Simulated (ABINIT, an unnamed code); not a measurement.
# AlAs (F-43m): G0W0 with ABINIT, start to end, part 2 of 3

Aim: the G0W0 gap of AlAs (F-43m) on LDA, step by step.

ABINIT 10.8.3.22 (patched build); LDA and many-body steps on it, plane waves. Known limits of the many-body steps: not at the basis limit; exchange with frozen shells missing; no spin-orbit coupling; coarse k mesh.

So far. Step 2 (Ground state): The gap is indirect, with the least direct gap 0.48 eV higher.

### 3. Bands along the symmetry lines

Level of this step: DFT, LDA, plane waves, norm-conserving pseudopotentials (ABINIT).

The cheap functional maps the bands first; the places of the edges decide which points the dearer methods must see.

run.abi reads:

```
acell 3*1.0 Angstrom
rprim 
  -0.000000000000 2.830400000000 2.830400000000
  2.830400000000 0.000000000000 2.830400000000
  2.830400000000 2.830400000000 0.000000000000
ntypat 2
znucl 13 33
natom 2
typat 1 2
xred 
  0.000000000000 0.000000000000 0.000000000000
  0.250000000000 0.250000000000 0.250000000000
pp_dirpath "pseudos"
pseudos "Al.upf, As.upf"
ecut 34
iscf -2
irdden 1
kptopt 0
nkpt 50
kpt 
  0.00000000 0.00000000 0.00000000
  -0.06250000 -0.06250000 0.00000000
  -0.12500000 -0.12500000 0.00000000
  -0.18750000 -0.18750000 0.00000000
  -0.25000000 -0.25000000 0.00000000
  -0.31250000 -0.31250000 0.00000000
  -0.37500000 -0.37500000 0.00000000
  -0.43750000 -0.43750000 0.00000000
  -0.50000000 -0.50000000 0.00000000
  -0.48437500 -0.48437500 0.03125000
  -0.46875000 -0.46875000 0.06250000
  -0.45312500 -0.45312500 0.09375000
  -0.43750000 -0.43750000 0.12500000
  -0.42187500 -0.42187500 0.15625000
  -0.40625000 -0.40625000 0.18750000
  -0.39062500 -0.39062500 0.21875000
  -0.37500000 -0.37500000 0.25000000
  -0.37500000 0.00000000 0.37500000
  -0.32812500 0.00000000 0.32812500
  -0.28125000 0.00000000 0.28125000
  -0.23437500 0.00000000 0.23437500
  -0.18750000 0.00000000 0.18750000
  -0.14062500 0.00000000 0.14062500
  -0.09375000 0.00000000 0.09375000
  -0.04687500 0.00000000 0.04687500
  0.00000000 0.00000000 0.00000000
  0.00000000 0.00000000 0.06250000
  0.00000000 0.00000000 0.12500000
  0.00000000 0.00000000 0.18750000
  0.00000000 0.00000000 0.25000000
  0.00000000 0.00000000 0.31250000
  0.00000000 0.00000000 0.37500000
  0.00000000 0.00000000 0.43750000
  -0.00000000 -0.00000000 0.50000000
  -0.06250000 -0.03125000 0.46875000
  -0.12500000 -0.06250000 0.43750000
  -0.18750000 -0.09375000 0.40625000
  -0.25000000 -0.12500000 0.37500000
  -0.31250000 -0.15625000 0.34375000
  -0.37500000 -0.18750000 0.31250000
  -0.43750000 -0.21875000 0.28125000
  -0.50000000 -0.25000000 0.25000000
  -0.50000000 -0.28125000 0.21875000
  -0.50000000 -0.31250000 0.18750000
  -0.50000000 -0.34375000 0.15625000
  -0.50000000 -0.37500000 0.12500000
  -0.50000000 -0.40625000 0.09375000
  -0.50000000 -0.43750000 0.06250000
  -0.50000000 -0.46875000 0.03125000
  -0.50000000 -0.50000000 0.00000000
istwfk *1
nband 16
nbdbuf 2
tolwfr 1e-08
nstep 40
prtwf 0
prtvol 0
indata_prefix "in"
outdata_prefix "out"
tmpdata_prefix "tmp"
```

Launch:

```console
abinit run.abi > log
```

Numbers of over 12 decimals in the logs are rounded to 6 here.

What it wrote:

```text
.Version 10.8.3.22 of ABINIT. v10.8.2 released Aug 2026.

 Symmetries : space group F-4 3 m (#216); Bravais cF (face-center cubic)
[... echo of the input left out ...]
== DATASET  1 ==================================================================
-   mpi_nproc: 1, omp_nthreads: -1 (-1 if OMP is not activated)

--- !DatasetInfo
iteration_state: {dtset: 1, }
dimensions: {natom: 2, nkpt: 50, mband: 16, nsppol: 1, nspinor: 1, nspden: 1, mpw: 2922, }
cutoff_energies: {ecut:  34.0, pawecutdg:  -1.0, }
electrons: {nelect:   1.80000000E+01, charge:   0.00000000E+00, occopt:   1.00000000E+00, tsmear:   1.00000000E-02, }

 Real(R)+Recip(G) space primitive vectors, cartesian coordinates (Bohr,Bohr^-1):
 R(1)=  0.0000000  5.3486808  5.3486808  G(1)= -0.0934810  0.0934810  0.0934810
 R(2)=  5.3486808  0.0000000  5.3486808  G(2)=  0.0934810 -0.0934810  0.0934810
 R(3)=  5.3486808  5.3486808  0.0000000  G(3)=  0.0934810  0.0934810 -0.0934810
 Unit cell volume ucvol=  3.0603426E+02 bohr^3
 Angles (23,13,12)=  6.00000000E+01  6.00000000E+01  6.00000000E+01 degrees

 getcut: wavevector=  0.0000  0.0000  0.0000  ngfft=  40  40  40
         ecut(hartree)=     34.000   => boxcut(ratio)=   2.01462

--- Pseudopotential description ------------------------------------------------
- Al Generated using ONCVPSP code by D. R. Hamann
- 13.00000   3.00000  180309                  znucl, zion, pspdat
12 -1012 2 -1 1854                            pspcod,pspxc,lmax,lloc,mmax
     nproj     2     2     2
  pspatm : epsatm=    0.57439143
         --- l  ekb(1:nproj) -->
             0    5.725870    0.726131
             1    6.190420    0.914022
             2   -4.229503   -0.925599
 pspatm: atomic psp has been read  and splines computed

- As Generated using ONCVPSP code by D. R. Hamann
- 33.00000  15.00000  180309                  znucl, zion, pspdat
12 -1012 2 -1 1326                            pspcod,pspxc,lmax,lloc,mmax
     nproj     2     2     2
  pspatm : epsatm=   28.05037194
         --- l  ekb(1:nproj) -->
[...]
pspatm: atomic psp has been read  and splines computed

--------------------------------------------------------------------------------

================================================================================
 prteigrs : about to open file out_EIG
 Non-SCF case, kpt    1 (  0.00000  0.00000  0.00000), residuals and eigenvalues=
  3.22E-09  6.04E-09  8.55E-09  3.09E-09  7.31E-09  4.17E-09  3.65E-09  5.68E-09
  8.54E-09  5.61E-09  1.56E-09  4.35E-09  8.80E-09  4.19E-09  6.04E-09  8.06E-08
 -1.1354E+00 -1.1354E+00 -1.1354E+00 -1.1350E+00 -1.1350E+00 -3.0167E-01
  1.3630E-01  1.3630E-01  1.3630E-01  2.0372E-01  2.9299E-01  2.9299E-01
  2.9299E-01  4.5370E-01  4.7043E-01  4.7043E-01
 Non-SCF case, kpt    2 ( -0.06250 -0.06250  0.00000), residuals and eigenvalues=
  5.43E-09  1.70E-09  2.46E-09  3.48E-09  9.03E-09  8.42E-09  5.98E-09  2.49E-09
[...]
-1.1353E+00 -1.1352E+00 -1.1352E+00 -1.1349E+00 -1.1348E+00 -2.9978E-01
[...]
3.0116E-01  4.4600E-01  4.6555E-01  4.7299E-01
 Non-SCF case, kpt    3 ( -0.12500 -0.12500  0.00000), residuals and eigenvalues=
[...]
3.2256E-01  4.0723E-01  4.8063E-01  4.9496E-01
[...]
Non-SCF case, kpt   49 ( -0.50000 -0.46875  0.03125), residuals and eigenvalues=
[...]
Non-SCF case, kpt   50 ( -0.50000 -0.50000  0.00000), residuals and eigenvalues=
[...]
-1.1355E+00 -1.1355E+00 -1.1354E+00 -1.1350E+00 -1.1349E+00 -2.3025E-01
 -6.3729E-02  5.6456E-02  5.6456E-02  1.8594E-01  2.1763E-01  5.1103E-01
[...]
--- !ResultsGS
iteration_state: {dtset: 1, }
comment   : Summary of ground state results
lattice_vectors:
- [ -0.0000000,   5.3486808,   5.3486808, ]
- [  5.3486808,   0.0000000,   5.3486808, ]
- [  5.3486808,   5.3486808,   0.0000000, ]
lattice_lengths: [   7.56418,    7.56418,    7.56418, ]
lattice_angles: [ 60.000,  60.000,  60.000, ] # degrees, (23, 13, 12)
lattice_volume:   3.0603426E+02
convergence: {deltae:  0.000E+00, res2:  0.000E+00, residm:  9.986E-09, diffor:  0.000E+00, }
etotal    :  -1.08364152E+02
entropy   :   0.00000000E+00
fermie    :   1.36295806E-01
cartesian_stress_tensor: null
pressure_GPa: null
xred      :
- [  0.0000E+00,   0.0000E+00,   0.0000E+00, Al]
- [  2.5000E-01,   2.5000E-01,   2.5000E-01, As]
cartesian_forces: null
force_length_stats: {min: null, max: null, mean: null, }

 Integrated electronic density in atomic spheres:
 ------------------------------------------------
 Atom  Sphere_radius  Integrated_density
[...]
================================================================================

 ----iterations are completed or convergence reached----

 Mean square residual over all n,k,spin=   52.727E-10; max=  99.863E-10
 reduced coordinates (array xred) for    2 atoms
       0.000000000000      0.000000000000      0.000000000000
       0.250000000000      0.250000000000      0.250000000000

 cartesian coordinates (angstrom) at end:
    1      0.000000     0.000000     0.000000
    2      1.415200     1.415200     1.415200
 length scales=  1.889726125908  1.889726125908  1.889726125908 bohr
              =  1.000000000000  1.000000000000  1.000000000000 angstroms
 prteigrs : about to open file out_EIG
 Eigenvalues (hartree) for nkpt=  50  k points:
 kpt#   1, nband= 16, wtk=  1.00000, kpt=  0.0000  0.0000  0.0000 (reduced coord)
[...]
kpt#   2, nband= 16, wtk=  1.00000, kpt= -0.0625 -0.0625  0.0000 (reduced coord)
[...]
kpt#   3, nband= 16, wtk=  1.00000, kpt= -0.1250 -0.1250  0.0000 (reduced coord)
[...]
kpt#  49, nband= 16, wtk=  1.00000, kpt= -0.5000 -0.4687  0.0313 (reduced coord)
[...]
kpt#  50, nband= 16, wtk=  1.00000, kpt= -0.5000 -0.5000  0.0000 (reduced coord)
  -1.13550   -1.13550   -1.13537   -1.13503   -1.13487   -0.23025   -0.06373    0.05646
   0.05646    0.18594    0.21763    0.51103    0.51103    0.56045    0.60131    0.60369

== END DATASET(S) ==============================================================
================================================================================

 -outvars: echo values of variables after computation  --------
            nband          16
             nkpt          50
          spgroup         216
 [... the other variables as echoed above ...]

 Calculation completed.
```

This step gave:

```yaml
gap: 1.351 eV
k_of_the_valence_top: 0, 0, 0
k_of_the_conduction_bottom: -0.5, -0.5, 0
least_direct_gap: 1.835 eV
```

The gap is 1.351 eV, as in the run before at this level.

The electronic bands at the labelled points (eV, zero at the top of the highest filled band):

| point | band 6 | band 7 | band 8 | band 9 | band 10 | band 11 | band 12 | band 13 |
| --- | --- | --- | --- | --- | --- | --- | --- | --- |
| Γ | -11.92 | 0.00 | 0.00 | 0.00 | 1.83 | 4.26 | 4.26 | 4.26 |
| X | -9.97 | -5.44 | -2.17 | -2.17 | 1.35 | 2.21 | 10.20 | 10.20 |
| U | -10.00 | -5.19 | -3.43 | -1.80 | 2.16 | 4.90 | 8.12 | 8.20 |
| jump to K | -10.00 | -5.19 | -3.43 | -1.80 | 2.16 | 4.90 | 8.12 | 8.20 |
| Γ | -11.92 | 0.00 | 0.00 | 0.00 | 1.83 | 4.26 | 4.26 | 4.26 |
| L | -10.51 | -5.59 | -0.82 | -0.82 | 2.01 | 4.66 | 4.66 | 7.60 |
| W | -9.94 | -5.10 | -3.19 | -2.84 | 4.26 | 5.57 | 5.62 | 6.00 |
| X | -9.97 | -5.44 | -2.17 | -2.17 | 1.35 | 2.21 | 10.20 | 10.20 |

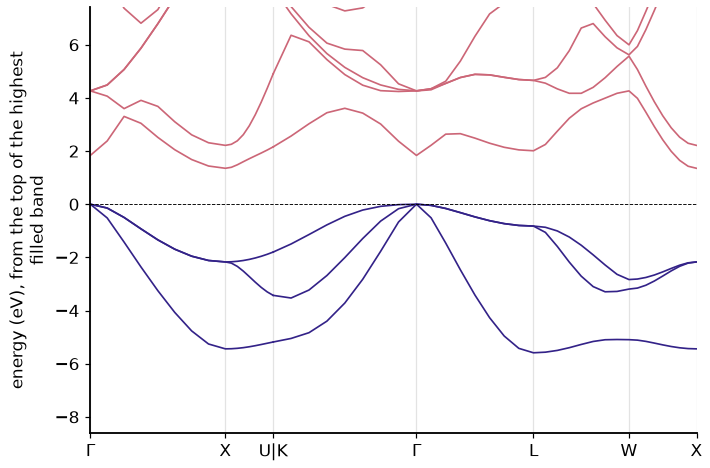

Electronic bands along the path; lines of filled and empty bands in two colours.

### 4. Empty states on the mesh, 4×4×4 mesh, 90 bands

The sums over transitions need many empty states on a uniform mesh; this step solves for them.

run.abi reads:

```
acell 3*1.0 Angstrom
rprim 
  -0.000000000000 2.830400000000 2.830400000000
  2.830400000000 0.000000000000 2.830400000000
  2.830400000000 2.830400000000 0.000000000000
ntypat 2
znucl 13 33
natom 2
typat 1 2
xred 
  0.000000000000 0.000000000000 0.000000000000
  0.250000000000 0.250000000000 0.250000000000
pp_dirpath "pseudos"
pseudos "Al.upf, As.upf"
ecut 34
ngkpt 4 4 4
nshiftk 1
shiftk 0 0 0
kptopt 1
chksymbreak 0
iscf -2
irdden 1
istwfk *1
nband 90
nbdbuf 8
tolwfr 1e-09
nstep 60
prtvol 0
indata_prefix "in"
outdata_prefix "out"
tmpdata_prefix "tmp"
```

Launch:

```console
abinit run.abi > log
```

What it wrote:

```text
.Version 10.8.3.22 of ABINIT. v10.8.2 released Aug 2026.

 Symmetries : space group F-4 3 m (#216); Bravais cF (face-center cubic)
[... echo of the input left out ...]
== DATASET  1 ==================================================================
-   mpi_nproc: 1, omp_nthreads: -1 (-1 if OMP is not activated)

--- !DatasetInfo
iteration_state: {dtset: 1, }
dimensions: {natom: 2, nkpt: 8, mband: 90, nsppol: 1, nspinor: 1, nspden: 1, mpw: 2914, }
cutoff_energies: {ecut:  34.0, pawecutdg:  -1.0, }
electrons: {nelect:   1.80000000E+01, charge:   0.00000000E+00, occopt:   1.00000000E+00, tsmear:   1.00000000E-02, }

 Real(R)+Recip(G) space primitive vectors, cartesian coordinates (Bohr,Bohr^-1):
 R(1)=  0.0000000  5.3486808  5.3486808  G(1)= -0.0934810  0.0934810  0.0934810
 R(2)=  5.3486808  0.0000000  5.3486808  G(2)=  0.0934810 -0.0934810  0.0934810
 R(3)=  5.3486808  5.3486808  0.0000000  G(3)=  0.0934810  0.0934810 -0.0934810
 Unit cell volume ucvol=  3.0603426E+02 bohr^3
 Angles (23,13,12)=  6.00000000E+01  6.00000000E+01  6.00000000E+01 degrees

 getcut: wavevector=  0.0000  0.0000  0.0000  ngfft=  40  40  40
         ecut(hartree)=     34.000   => boxcut(ratio)=   2.01462

--- Pseudopotential description ------------------------------------------------
- Al Generated using ONCVPSP code by D. R. Hamann
- 13.00000   3.00000  180309                  znucl, zion, pspdat
12 -1012 2 -1 1854                            pspcod,pspxc,lmax,lloc,mmax
     nproj     2     2     2
  pspatm : epsatm=    0.57439143
         --- l  ekb(1:nproj) -->
             0    5.725870    0.726131
             1    6.190420    0.914022
             2   -4.229503   -0.925599
 pspatm: atomic psp has been read  and splines computed

- As Generated using ONCVPSP code by D. R. Hamann
- 33.00000  15.00000  180309                  znucl, zion, pspdat
12 -1012 2 -1 1326                            pspcod,pspxc,lmax,lloc,mmax
     nproj     2     2     2
  pspatm : epsatm=   28.05037194
         --- l  ekb(1:nproj) -->
[...]
pspatm: atomic psp has been read  and splines computed

--------------------------------------------------------------------------------

================================================================================
 prteigrs : about to open file out_EIG
 Non-SCF case, kpt    1 (  0.00000  0.00000  0.00000), residuals and eigenvalues=
  1.89E-10  6.47E-10  2.54E-10  1.21E-10  2.54E-10  7.99E-10  8.69E-11  3.05E-10
  8.74E-10  8.96E-10  9.70E-11  1.33E-10  9.39E-10  8.85E-10  9.07E-11  4.47E-10
  7.64E-11  1.31E-10  7.03E-10  7.98E-10  1.21E-10  4.84E-10  8.99E-10  1.69E-10
[...]
1.87E-05  1.46E-04
 -1.1354E+00 -1.1354E+00 -1.1354E+00 -1.1350E+00 -1.1350E+00 -3.0167E-01
  1.3630E-01  1.3630E-01  1.3630E-01  2.0372E-01  2.9299E-01  2.9299E-01
  2.9299E-01  4.5370E-01  4.7043E-01  4.7043E-01  5.5365E-01  5.5365E-01
[...]
2.9084E+00  2.9084E+00  2.9084E+00  2.9802E+00  2.9802E+00  2.9802E+00
  2.9905E+00  2.9905E+00  3.0442E+00  3.0442E+00  3.0443E+00  3.0611E+00
 prteigrs : prtvol=0 or 1, do not print more k-points.

--- !ResultsGS
iteration_state: {dtset: 1, }
comment   : Summary of ground state results
lattice_vectors:
- [ -0.0000000,   5.3486808,   5.3486808, ]
- [  5.3486808,   0.0000000,   5.3486808, ]
- [  5.3486808,   5.3486808,   0.0000000, ]
lattice_lengths: [   7.56418,    7.56418,    7.56418, ]
lattice_angles: [ 60.000,  60.000,  60.000, ] # degrees, (23, 13, 12)
lattice_volume:   3.0603426E+02
convergence: {deltae:  0.000E+00, res2:  0.000E+00, residm:  9.962E-10, diffor:  0.000E+00, }
etotal    :  -1.08364152E+02
entropy   :   0.00000000E+00
fermie    :   1.36295806E-01
cartesian_stress_tensor: null
pressure_GPa: null
xred      :
- [  0.0000E+00,   0.0000E+00,   0.0000E+00, Al]
- [  2.5000E-01,   2.5000E-01,   2.5000E-01, As]
cartesian_forces: null
force_length_stats: {min: null, max: null, mean: null, }

 Integrated electronic density in atomic spheres:
 ------------------------------------------------
 Atom  Sphere_radius  Integrated_density
[...]
================================================================================

 ----iterations are completed or convergence reached----

 Mean square residual over all n,k,spin=   46.556E-11; max=  99.617E-11
 reduced coordinates (array xred) for    2 atoms
       0.000000000000      0.000000000000      0.000000000000
       0.250000000000      0.250000000000      0.250000000000

 cartesian coordinates (angstrom) at end:
    1      0.000000     0.000000     0.000000
    2      1.415200     1.415200     1.415200
 length scales=  1.889726125908  1.889726125908  1.889726125908 bohr
              =  1.000000000000  1.000000000000  1.000000000000 angstroms
 prteigrs : about to open file out_EIG
 Eigenvalues (hartree) for nkpt=   8  k points:
 kpt#   1, nband= 90, wtk=  0.01563, kpt=  0.0000  0.0000  0.0000 (reduced coord)
[...]
2.61986    2.75124    2.75124    2.75124    2.75196    2.75196    2.90838    2.90838
   2.90838    2.98024    2.98024    2.98024    2.99050    2.99050    3.04423    3.04423
   3.04426    3.06113
 prteigrs : prtvol=0 or 1, do not print more k-points.

== END DATASET(S) ==============================================================
================================================================================

 -outvars: echo values of variables after computation  --------
            nband          90
             nkpt           8
          spgroup         216
 [... the other variables as echoed above ...]

 Calculation completed.
```

Numbers from this step:

| Quantity | Value |
| --- | --- |
| gap | 1.351 eV |
| k of the valence top | 0, 0, 0 |
| k of the conduction bottom | 0.5, 0.5, 0 |
| least direct gap | 1.835 eV |
| k points computed | 8 |
| lowest point of the top converged band, above the valence top | 70.1548 eV |

On this mesh the gap is 1.351 eV.

### 5. Screening, 4×4×4 mesh, 82 bands, screening to 176.9 eV

The RPA dielectric matrix is built and inverted for each q.

This step: RPA screening on LDA, plane waves, norm-conserving pseudopotentials.

run.abi, as its differences from that of step 4:

```diff
@@ -20,10 +20,11 @@
 chksymbreak 0
-iscf -2
-irdden 1
 istwfk *1
-nband 90
-nbdbuf 8
-tolwfr 1e-09
-nstep 60
-prtvol 0
+occopt 1
+irdwfk 1
+optdriver 3
+nband 82
+ecuteps 6.5
+inclvkb 2
+awtr 1
+symchi 1
 indata_prefix "in"
```

Launch:

```console
abinit run.abi > log
```

What it wrote:

```text
.Version 10.8.3.22 of ABINIT. v10.8.2 released Aug 2026.

 Symmetries : space group F-4 3 m (#216); Bravais cF (face-center cubic)
[... echo of the input left out ...]
== DATASET  1 ==================================================================
-   mpi_nproc: 1, omp_nthreads: -1 (-1 if OMP is not activated)

--- !DatasetInfo
iteration_state: {dtset: 1, }
dimensions: {natom: 2, nkpt: 8, mband: 82, nsppol: 1, nspinor: 1, nspden: 1, mpw: 2914, }
cutoff_energies: {ecut:  34.0, pawecutdg:  -1.0, }
electrons: {nelect:   1.80000000E+01, charge:   0.00000000E+00, occopt:   1.00000000E+00, tsmear:   1.00000000E-02, }

 SCREENING: Calculation of the susceptibility and dielectric matrices

 Based on a program developped by R.W. Godby, V. Olevano, G. Onida, and L. Reining.
 Incorporated in ABINIT by V. Olevano, G.-M. Rignanese, and M. Torrent.
.Using double precision arithmetic ; gwpc =  8

[... cell and pseudopotentials left out ...]
--------------------------------------------------------------------------------

 ==== K-mesh for the wavefunctions ====
 Number of points in the irreducible wedge :     8
[... list of points left out ...]
 Together with 24 symmetry operations and time-reversal symmetry
 yields    64 points in the full Brillouin Zone.

 ==== Q-mesh for the screening function ====
 Number of points in the irreducible wedge :     8
[... list of points left out ...]
 Together with 24 symmetry operations and time-reversal symmetry
 yields    64 points in the full Brillouin Zone.

 setmesh: FFT mesh size selected  =    30x   30x   30
          total number of points  =        27000

 vcoul_init : cutoff-mode = AUXILIARY_FUNCTION
 q-points for optical limit:   1
     1)      0.000010    0.000020    0.000030

- screening: taking advantage of time-reversal symmetry
- Maximum band index for partially occupied states nbvw = 9
- Remaining bands to be divided among processors   nbcw = 73
- Number of bands treated by each node ~73

 Number of electrons calculated from density =   18.0000; Expected =   18.0000
 average of density, n =  0.058817
 r_s =    1.5952
 omega_plasma =   23.3941 [eV]

 calculating chi0 at frequencies [eV] :
  1    0.000000E+00    0.000000E+00
  2    0.000000E+00    2.339413E+01

--------------------------------------------------------------------------------
  q-point number  1        q = ( 0.000000, 0.000000, 0.000000) [r.l.u.]
--------------------------------------------------------------------------------
[... chi0 elements left out ...]
 For q-point:  0.000010 0.000020 0.000030
  dielectric constant =  15.6747
  dielectric constant without local fields =  17.5485

  Average fulfillment of the sum rule on Im[epsilon] for q-point    1 :     56.45  [%]
[... wings left out ...]
  q-point number  2        q = ( 0.250000, 0.000000, 0.000000) [r.l.u.]
--------------------------------------------------------------------------------
[... chi0 elements left out ...]
  Average fulfillment of the sum rule on Im[epsilon] for q-point    2 :     66.14  [%]

 [... 6 further q-points ...]
```

Numbers from this step:

| Quantity | Value |
| --- | --- |
| ε∞ with local fields, on this mesh, along the program's q direction | 15.67 |
| the same without local fields | 17.55 |
| plasma frequency | 23.39 eV |
| plane waves in the screening matrix | 259 |

Local fields lower ε∞ by 11 %. On a Γ-centred mesh this coarse the value itself is usually too large, while a short band sum pulls it down.

(Continued in part 3 of 3.)

[Paths, hosts, dates, memory and timing lines, banners, echoed tables and standing remarks are left out of the program output.]

[Logs are printed without paths, hosts, clocks, repeated set-up lines and the standing remarks that a program may print on its own settings, such as how far it seeks lower states.]

[Runs of the session that timed out or met a known fault of the program may be left out.]

[Hosts, paths, dates, database ids (printed as entryN), source tags and the programs' standing remarks are cut or masked in the printed files.]

[G0W0 gaps are taken among the corrected bands and points alone; a level outside them can change the order at an edge.]

[Where the unnamed code stands beside ABINIT at settings called matched, ABINIT's density can come from a denser mesh and the files from another edition; pairs whose starting gaps differed by over 0.03 eV were left out, so agreement reads better than it is.]
